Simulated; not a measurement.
**CrPdO2: which magnetic order is lowest**

Wanted: the moments of CrPdO2 and the energy of each order that was tried.

Calculated with an electronic-structure code; PBE with U = 3.5 eV on Cr d; plane-wave spin-polarised DFT, collinear, PAW, self-consistent single point; PAW set soft_1.

**Measured values to reproduce.**

“Magnetic structure of the conductive triangular-lattice antiferromagnet PdCrO2” (2014, arxiv:1403.2804) reports for PdCrO2, delafossite, by single-crystal neutron diffraction, magnetic refinement (NaCl-flux-grown single crystal, zero field, 2 K): moment (ordered moment per Cr, 120-degree structure models (3) and (4)) 2.2 μB [model-dependent refined moment; no uncertainty given; coplanar and non-coplanar models …].

This is a report of a sequence of runs, with most program output left out.

In doubt: couplings from runs with rigid moments are approximate, which bears on exchange couplings and what follows from them.

**1. The structure**

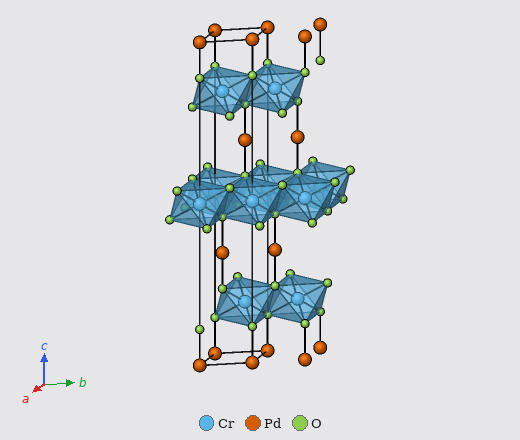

The cell as given, slightly off an axis (chromium blue, palladium orange, oxygen green). 1×2×1 cells are drawn. This picture shows the conventional cell, with its axes. Some periodic images of atoms are drawn too.

**2. Start 1: ferro +**

A self-consistent run from these starting moments shows which magnetic state they lead to.

All moments start parallel, the simplest order.

input.yaml reads:

```yaml
crystal:
  lattice:
    - [1.4720562901, 0.8498920953, 6.0193976397]
    - [-1.4720562901, 0.8498920953, 6.0193976397]
    - [0.0, -1.6997841907, 6.0193976397]
  atoms:
    - { symbol: Cr, position: [0.5, 0.5, 0.5], spin: 3.0 }
    - { symbol: Pd, position: [0.0, 0.0, 0.0] }
    - { symbol: O, position: [0.88867409, 0.88867409, 0.88867409] }
    - { symbol: O, position: [0.11132591, 0.11132591, 0.11132591] }
magnetization:
  spin_polarized: true
kpoints:
  mp_grid: { grid: [10, 10, 10] }
hamiltonian:
  xc: pbe
  hubbard:
    sites: [{ species: Cr, l: d, u_eff: 3.5 }]
    projectors: ortho-atomic
  pseudopotentials: { kind: paw, paw: { folder: soft_1 } }
scf:
  occupations: { method: fermi_dirac, width: 0.05 }
checkpoint:
  write: ground.run
  compress: false
  write_wavefunctions: false
  write_every: 100000
```

Run with:

```sh
> dft run input.yaml --threads 4 --pin off --max-ram 8192MiB --backend cpu --events-out ev --progress --plain --runs-dir out
```

Wall time 6.6 s (4 threads of Arm Neoverse V1, shared host); peak memory 0.53 GiB; 25 s of CPU time.

Site moment by atom:

```tsv
atom	site moment (μB)
Cr1	2.45
Pd2	-0.06
O3	-0.03
O4	-0.03
```

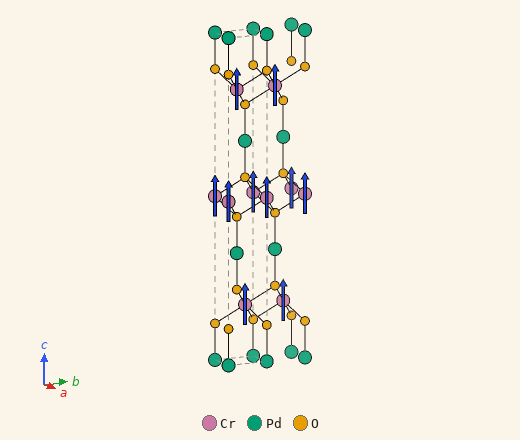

Site moment as arrows, the longest 2.45 μB. Up and down stand for the sign. Arrows give size and sign along the axis of quantisation, drawn up and down the page. 1×2×1 conventional cells are drawn. Some periodic images of atoms are drawn too.

The run ends ferromagnetic, with moments up to 2.45 μB.

**3. Start 2: antiferro q=(0,1/2,1/2) +−**

Wavevectors q are in fractions of the reciprocal vectors of the first cell as typed.

Opposed moments come next; the k mesh has the same density, so that energies compare.

To compare like with like, the orbital state of the lowest run so far is carried over.

This order needs a doubled cell of 8 atoms.

input.yaml reads:

```yaml
crystal:
  lattice:
    - [1.4720562901, 0.8498920953, 6.0193976397]
    - [-2.9441125802, 1.6997841906, 12.0387952794]
    - [-1.4720562901, -0.8498920954, 12.0387952794]
  atoms:
    - { symbol: Cr, position: [0.5, 0.0, 0.5], spin: 3.0 }
    - { symbol: Cr, position: [0.5, 0.5, 0.5], spin: -3.0 }
    - { symbol: Pd, position: [0.0, 0.0, 0.0] }
    - { symbol: Pd, position: [0.0, 0.5, 0.0] }
    - { symbol: O, position: [0.88867409, 0.0, 0.88867409] }
    - { symbol: O, position: [0.88867409, 0.5, 0.88867409] }
    - { symbol: O, position: [0.11132591, 0.0, 0.11132591] }
    - { symbol: O, position: [0.11132591, 0.5, 0.11132591] }
magnetization:
  spin_polarized: true
kpoints:
  mp_grid: { grid: [10, 5, 10] }
hamiltonian:
  xc: pbe
  hubbard:
    occupation_matrices:
      a0_more:
        matrix:
          - [0.981, 0.0, 0.0, 0.0, 0.0]
          - [0.0, 0.5767, 0.0, 0.0, -0.2992]
          - [0.0, 0.0, 0.5767, -0.2992, 0.0]
          - [0.0, 0.0, -0.2992, 0.7594, 0.0]
          - [0.0, -0.2992, 0.0, 0.0, 0.7594]
      a0_less:
        matrix:
          - [0.0785, 0.0, 0.0, 0.0, 0.0]
          - [0.0, 0.1859, 0.0, 0.0, 0.0778]
          - [0.0, 0.0, 0.1859, 0.0778, 0.0]
          - [0.0, 0.0, 0.0778, 0.1495, 0.0]
          - [0.0, 0.0778, 0.0, 0.0, 0.1495]
    sites:
      - { site: 0, l: d, u_eff: 3.5, starting_ns: [{ spin: up, occupation_matrix: a0_more }, { spin: down, occupation_matrix: a0_less }] }
      - { site: 1, l: d, u_eff: 3.5, starting_ns: [{ spin: up, occupation_matrix: a0_less }, { spin: down, occupation_matrix: a0_more }] }
    projectors: ortho-atomic
  pseudopotentials: { kind: paw, paw: { folder: soft_1 } }
scf:
  occupations: { method: fermi_dirac, width: 0.05 }
  lower_state_search: "off"
checkpoint:
  write: ground.run
  compress: false
  write_wavefunctions: false
  write_every: 100000
```

Elapsed: 19 s, on 4 threads; peak memory 1.3 GiB; 75 s of CPU time.

Site moment by atom:

```tsv
atom	site moment (μB)
Cr1	2.41
Cr2	-2.41
Pd3	0.00
Pd4	0.00
O5	0.01
O6	-0.01
O7	0.01
O8	-0.01
```

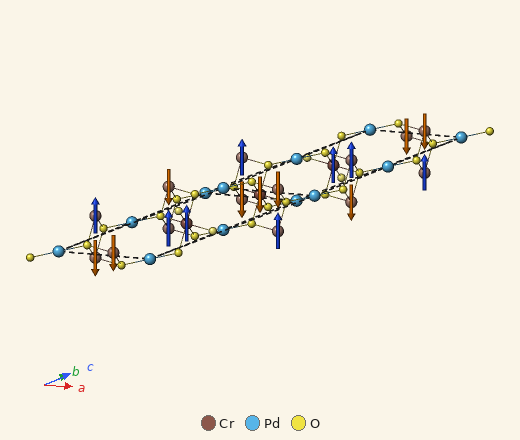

Site moment as arrows, the longest 2.41 μB. Up and down stand for the sign. Arrows give size and sign along the axis of quantisation, drawn up and down the page. The two directions have two colours. Some periodic images of atoms are drawn too.

The run ends antiferromagnetic, with moments up to 2.41 μB.

**4. Order 3, typed as antiferro q=(0,0,1/2) +−**

The density is converged from the given moments; the state reached depends on that start.

To compare like with like, the orbital state of the lowest run so far is carried over.

This order needs a doubled cell of 8 atoms.

This run holds the same structure in another cell (b 12.510 → 6.255 Å, c 12.158 → 12.510 Å, α 13.6 → 27.2°, β 23.8 → 27.2°).

input.yaml reads:

```yaml
crystal:
  lattice:
    - [1.4720562901, 0.8498920953, 6.0193976397]
    - [-1.4720562901, 0.8498920953, 6.0193976397]
    - [0.0, -3.3995683814, 12.0387952794]
  atoms:
    - { symbol: Cr, position: [0.5, 0.5, 0.25], spin: 3.0 }
    - { symbol: Cr, position: [0.5, 0.5, 0.75], spin: -3.0 }
    - { symbol: Pd, position: [0.0, 0.0, 0.0] }
    - { symbol: Pd, position: [0.0, 0.0, 0.5] }
    - { symbol: O, position: [0.88867409, 0.88867409, 0.444337045] }
    - { symbol: O, position: [0.88867409, 0.88867409, 0.944337045] }
    - { symbol: O, position: [0.11132591, 0.11132591, 0.055662955] }
    - { symbol: O, position: [0.11132591, 0.11132591, 0.555662955] }
magnetization:
  spin_polarized: true
kpoints:
  mp_grid: { grid: [10, 10, 5] }
hamiltonian:
  xc: pbe
  hubbard:
    occupation_matrices:
      a0_more:
        matrix:
          - [0.9788, 0.003, 0.0017, 0.002, 0.0034]
          - [0.003, 0.5781, 0.0009, 0.0025, -0.3015]
          - [0.0017, 0.0009, 0.5771, -0.3044, 0.0025]
          - [0.002, 0.0025, -0.3044, 0.7469, 0.0053]
          - [0.0034, -0.3015, 0.0025, 0.0053, 0.7529]
      a0_less:
        matrix:
          - [0.0819, -0.0002, -0.0001, 0.0011, 0.0019]
          - [-0.0002, 0.1918, -0.0022, -0.0012, 0.0803]
          - [-0.0001, -0.0022, 0.1944, 0.0818, -0.0012]
          - [0.0011, -0.0012, 0.0818, 0.1492, -0.0003]
          - [0.0019, 0.0803, -0.0012, -0.0003, 0.1488]
    sites:
      - { site: 0, l: d, u_eff: 3.5, starting_ns: [{ spin: up, occupation_matrix: a0_more }, { spin: down, occupation_matrix: a0_less }] }
      - { site: 1, l: d, u_eff: 3.5, starting_ns: [{ spin: up, occupation_matrix: a0_less }, { spin: down, occupation_matrix: a0_more }] }
    projectors: ortho-atomic
  pseudopotentials: { kind: paw, paw: { folder: soft_1 } }
scf:
  occupations: { method: fermi_dirac, width: 0.05 }
  lower_state_search: "off"
checkpoint:
  write: ground.run
  compress: false
  write_wavefunctions: false
  write_every: 100000
```

The job ended after 28 s (4 threads; peak memory 1.9 GiB; 1.9 min of CPU time).

Site moment by atom:

```tsv
atom	site moment (μB)
Cr1	2.41
Cr2	-2.41
Pd3	0.00
Pd4	0.00
O5	-0.01
O6	0.01
O7	-0.01
O8	0.01
```

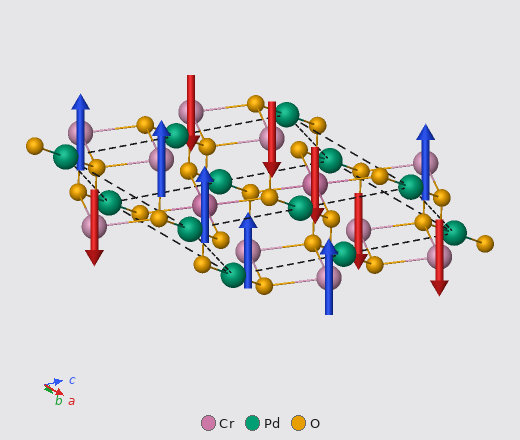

Site moment as arrows, the longest 2.41 μB. Up and down stand for the sign. Arrows give size and sign along the axis of quantisation, drawn up and down the page. The two directions have two colours. Some periodic images of atoms are drawn too.

The run ends antiferromagnetic, with moments up to 2.41 μB, 0.485 meV an atom below the first run in free energy.

**5. Run 4 (antiferro q=(1/2,1/2,1/2) +−)**

To compare like with like, the orbital state of the lowest run so far is carried over.

This order needs a doubled cell of 8 atoms.

This run holds the same structure in another cell (a 6.255 → 12.510 Å, b 6.255 → 12.158 Å, c 12.510 → 12.158 Å, α 27.2 → 13.9°, β 27.2 → 13.6°, γ 27.2 → 13.6°).

input.yaml reads:

```yaml
crystal:
  lattice:
    - [2.9441125802, 1.6997841906, 12.0387952794]
    - [0.0, 1.6997841906, 12.0387952794]
    - [1.4720562901, -0.8498920954, 12.0387952794]
  atoms:
    - { symbol: Cr, position: [0.75, 0.5, 0.5], spin: 3.0 }
    - { symbol: Cr, position: [0.25, 0.5, 0.5], spin: -3.0 }
    - { symbol: Pd, position: [0.0, 0.0, 0.0] }
    - { symbol: Pd, position: [0.5, 0.0, 0.0] }
    - { symbol: O, position: [0.555662955, 0.88867409, 0.88867409] }
    - { symbol: O, position: [0.055662955, 0.88867409, 0.88867409] }
    - { symbol: O, position: [0.944337045, 0.11132591, 0.11132591] }
    - { symbol: O, position: [0.444337045, 0.11132591, 0.11132591] }
magnetization:
  spin_polarized: true
kpoints:
  mp_grid: { grid: [5, 10, 10] }
hamiltonian:
  xc: pbe
  hubbard:
    occupation_matrices:
      a0_more:
        matrix:
          - [0.9788, 0.0, -0.0039, -0.0039, 0.0]
          - [0.0, 0.5748, 0.0, 0.0, -0.3059]
          - [-0.0039, 0.0, 0.578, -0.2996, 0.0]
          - [-0.0039, 0.0, -0.2996, 0.7563, 0.0]
          - [0.0, -0.3059, 0.0, 0.0, 0.7444]
      a0_less:
        matrix:
          - [0.0821, 0.0, 0.0003, -0.0022, 0.0]
          - [0.0, 0.1959, 0.0, 0.0, 0.0828]
          - [0.0003, 0.0, 0.1905, 0.0796, 0.0]
          - [-0.0022, 0.0, 0.0796, 0.1494, 0.0]
          - [0.0, 0.0828, 0.0, 0.0, 0.15]
    sites:
      - { site: 0, l: d, u_eff: 3.5, starting_ns: [{ spin: up, occupation_matrix: a0_more }, { spin: down, occupation_matrix: a0_less }] }
      - { site: 1, l: d, u_eff: 3.5, starting_ns: [{ spin: up, occupation_matrix: a0_less }, { spin: down, occupation_matrix: a0_more }] }
    projectors: ortho-atomic
  pseudopotentials: { kind: paw, paw: { folder: soft_1 } }
scf:
  occupations: { method: fermi_dirac, width: 0.05 }
  lower_state_search: "off"
checkpoint:
  write: ground.run
  compress: false
  write_wavefunctions: false
  write_every: 100000
```

It took 17 s on 4 threads; peak memory 1.2 GiB.

The run ends antiferromagnetic, with moments up to 2.44 μB, 0.588 meV an atom above the first run in free energy.

**6. Start 5: antiferro q=(0,1/2,1/2) +−**

An open shell under U can end in several orbital states, so this order is run again from the occupation matrices of the lowest run so far.

input.yaml, the sections that differ from step 5:

```yaml
crystal:
  lattice:
    - [1.4720562901, 0.8498920953, 6.0193976397]
    - [-2.9441125802, 1.6997841906, 12.0387952794]
    - [-1.4720562901, -0.8498920954, 12.0387952794]
  atoms:
    - { symbol: Cr, position: [0.5, 0.0, 0.5], spin: 3.0 }
    - { symbol: Cr, position: [0.5, 0.5, 0.5], spin: -3.0 }
    - { symbol: Pd, position: [0.0, 0.0, 0.0] }
    - { symbol: Pd, position: [0.0, 0.5, 0.0] }
    - { symbol: O, position: [0.88867409, 0.0, 0.88867409] }
    - { symbol: O, position: [0.88867409, 0.5, 0.88867409] }
    - { symbol: O, position: [0.11132591, 0.0, 0.11132591] }
    - { symbol: O, position: [0.11132591, 0.5, 0.11132591] }
kpoints:
  mp_grid: { grid: [10, 5, 10] }
# magnetization, hamiltonian, scf, checkpoint: as in step 5
```

It took 29 s on 4 threads; peak memory 1.9 GiB.

The run ends antiferromagnetic, with moments up to 2.41 μB.

It ends on the same state as the earlier run of this order.

**7. Order 6, typed as ferro +**

An open shell under U can end in several orbital states, so this order is run again from the occupation matrices of the lowest run so far.

input.yaml reads:

```yaml
crystal:
  lattice:
    - [1.4720562901, 0.8498920953, 6.0193976397]
    - [-1.4720562901, 0.8498920953, 6.0193976397]
    - [0.0, -1.6997841907, 6.0193976397]
  atoms:
    - { symbol: Cr, position: [0.5, 0.5, 0.5], spin: 3.0 }
    - { symbol: Pd, position: [0.0, 0.0, 0.0] }
    - { symbol: O, position: [0.88867409, 0.88867409, 0.88867409] }
    - { symbol: O, position: [0.11132591, 0.11132591, 0.11132591] }
magnetization:
  spin_polarized: true
kpoints:
  mp_grid: { grid: [10, 10, 10] }
hamiltonian:
  xc: pbe
  hubbard:
    occupation_matrices:
      a0_more:
        matrix:
          - [0.9788, 0.0, -0.0039, -0.0039, 0.0]
          - [0.0, 0.5748, 0.0, 0.0, -0.3059]
          - [-0.0039, 0.0, 0.578, -0.2996, 0.0]
          - [-0.0039, 0.0, -0.2996, 0.7563, 0.0]
          - [0.0, -0.3059, 0.0, 0.0, 0.7444]
      a0_less:
        matrix:
          - [0.0821, 0.0, 0.0003, -0.0022, 0.0]
          - [0.0, 0.1959, 0.0, 0.0, 0.0828]
          - [0.0003, 0.0, 0.1905, 0.0796, 0.0]
          - [-0.0022, 0.0, 0.0796, 0.1494, 0.0]
          - [0.0, 0.0828, 0.0, 0.0, 0.15]
    sites:
      - { site: 0, l: d, u_eff: 3.5, starting_ns: [{ spin: up, occupation_matrix: a0_more }, { spin: down, occupation_matrix: a0_less }] }
    projectors: ortho-atomic
  pseudopotentials: { kind: paw, paw: { folder: soft_1 } }
scf:
  occupations: { method: fermi_dirac, width: 0.05 }
  lower_state_search: "off"
checkpoint:
  write: ground.run
  compress: false
  write_wavefunctions: false
  write_every: 100000
```

Elapsed: 17 s, on 4 threads; peak memory 0.81 GiB.

The run ends ferromagnetic, with moments up to 2.45 μB.

It ends on the same state as the earlier run of this order.

**8. Energies of the orders**

Lowest of the starts tried; no proof of the ground state. Ranking, by row:

```tsv
typed order	final state	order kept	energy over the lowest (meV an atom)	energy (meV a magnetic atom)	largest moment (μB)	net moment (μB a cell)	atoms
antiferro q=(0,0,1/2) +-	antiferromagnetic	yes	0	0	2.411	0	8
antiferro q=(0,1/2,1/2) +-	antiferromagnetic	yes	0.462	1.849	2.414	0	8
ferro +	ferromagnetic	yes	0.485	1.938	2.446	2.866	4
antiferro q=(1/2,1/2,1/2) +-	antiferromagnetic	yes	1.072	4.288	2.442	0	8
```

**9. Do the couplings give these energies?**

Couplings from a run on the lowest state (rigid moments), the nearest shells, then any above a tenth of the largest J:

```tsv
pair	distance (Å)	mean J (meV)	range within the shell (meV)
Cr–Cr	2.94	0.123	0.31
Cr–Cr	5.10	-0.0115	0.023
Cr–Cr	5.89	-0.0849	0
Cr–Cr	6.25	0.125	0
Cr–Cr	6.91	-0.113	0.022
Cr–Cr	7.51	0.0249	0.0067
Cr–Cr	7.79	0.0231	0.0087
Cr–Cr	8.59	-0.0194	0
```

With E = −Σ J e·e over ordered pairs, summed pair by pair out to 11.78 Å, the orders cost (meV a magnetic atom):

```tsv
typed order	self-consistent	from the couplings
antiferro q=(0,0,1/2) +-	0.0	0.0
antiferro q=(0,1/2,1/2) +-	1.8	3.1
ferro +	1.9	0.1
antiferro q=(1/2,1/2,1/2) +-	4.3	0.7
```

**10. What came out**

```
lowest state found                : antiferromagnetic (typed antiferro q=(0,0,1/2) +−)
largest site moment in that state : 2.41 μB
net moment a cell in that state   : 0 μB
next state                        : antiferromagnetic, 1.85 meV a magnetic atom higher
```

What this shows: Of the runs that finished, the antiferromagnetic state from the start «antiferro q=(0,0,1/2) +−» lies lowest, with moments up to 2.41 μB, 1.8 meV a magnetic atom below the next, another antiferromagnetic state. The two lowest states lie so close that the mesh, the functional or spin–orbit coupling could swap them. The moments on Cr change by no more than 2 % between the orders, so they keep their size. A coupling run on the lowest state with moments reads a negative rotation (-1.7 meV a cell at q = (0.00, 0.00, 0.00) of its cell, a point of a coarse mesh), so another order, collinear or not, may lie lower; for orders in the ranking the self-consistent energies outweigh this reading. The couplings rank the orders otherwise than the self-consistent runs; why was not tested.

**Limits.** Only free energies at a smearing of 0.05 eV are compared; with states at the Fermi level the differences shift at zero width. Only 4 distinct collinear end states were compared; further patterns, canted and longer-period orders are not in the ranking. Computed site moments are spin alone, inside a sphere; measured ones hold the orbital part as well. The cell is a computed entry of a database, at its computed volume; whether it is the phase that this substance takes at low temperature was not checked, so the results belong to this structure alone. The program's own search for lower states was off in the run that this rests on. This state has no gap, for one spin at least. Whether the real crystal is a metal was not checked: correlation or a distortion that this level or cell lacks can open a gap in such compounds, and a U can create order in a metal.

Computed beside measured:

| quantity | measured | PBE with U = 3.5 eV on Cr d |
| --- | --- | --- |
| moment (Cr) (μB) | 2.2 | 2.41 (+9.6 %) |

Measured values from arxiv:1403.2804 (2014).

Verdict: The moment is off by +9.6 %. No cell relaxation is part of this session.

[Logs and program files are shortened in this print: banners, set-up blocks, solver, clock and traceback lines can be left out without a mark of their own.]

[Logs are printed without paths, hosts, clocks, repeated set-up lines and the standing remarks that a program may print on its own settings, such as how far it seeks lower states.]

[Hosts, paths, dates, database ids (printed as entryN), source tags and the programs' standing remarks are cut or masked in the printed files.]

[Where a cell is said to come from a database of computed structures, the database is the Materials Project.]
